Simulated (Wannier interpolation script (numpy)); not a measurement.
# Spin Hall conductivity of YAu by two programs

YAu (space group Pm3̄m, No. 221), with a = 3.559 Å. The same cell went through two programs with PBEsol and spin–orbit coupling: the unnamed code with PAW potentials and a cutoff of 420 eV, Quantum ESPRESSO with norm-conserving potentials and 884 eV. Both sets of Wannier functions (4 × 4 × 4 k-points) were summed by one script, so the plot compares the states and their Wannier functions, not the sum. In σ^z_xy the upper letter is the direction of the spin, the lower ones those of current and field. The unit, (ħ/e) S/cm, gives half the numbers of ħ/2e.

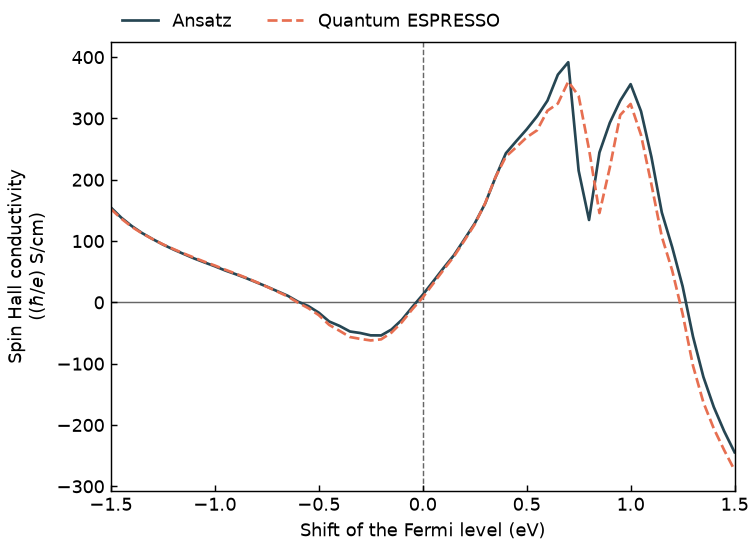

At the Fermi level the spin Hall conductivity σ^z_xy is 12 with the unnamed code and 8 (ħ/e) S/cm with Quantum ESPRESSO. Over the range shown the curves lie at most 122 (ħ/e) S/cm apart, at +0.75 eV, or 31 % of the largest value. This is the intrinsic part alone; skew scattering and side jump are left out.

Unless a measurement is named, the values are calculated.

Measured cost of this study's runs, whether or not they are used above (PBEsol, spin-orbit, YAu, 2 atoms), on shared hosts:

| program | run | k-mesh | cutoff | hardware | wall time |
| --- | --- | --- | --- | --- | --- |
| Wannier interpolation script | sums over meshes up to 72×72×72 | 4×4×4 | 420 eV | 2 threads of Arm Neoverse V2 | 53 s |
| Quantum ESPRESSO's pw.x | SCF | 6×6×6 | 884.4 eV | 2 MPI ranks of Arm Neoverse V2 | 37 s |
| Quantum ESPRESSO's pw.x | states at fixed density | 4×4×4 | 884.4 eV | 2 MPI ranks of Arm Neoverse V2 | 2.9 min |
| Wannier interpolation script | sums over meshes up to 72×72×72 | 4×4×4 | 884.4 eV | 2 threads of Arm Neoverse V2 | 42 s |

Each time is that of one step. Some steps read the files of earlier runs, which need not all be listed here.
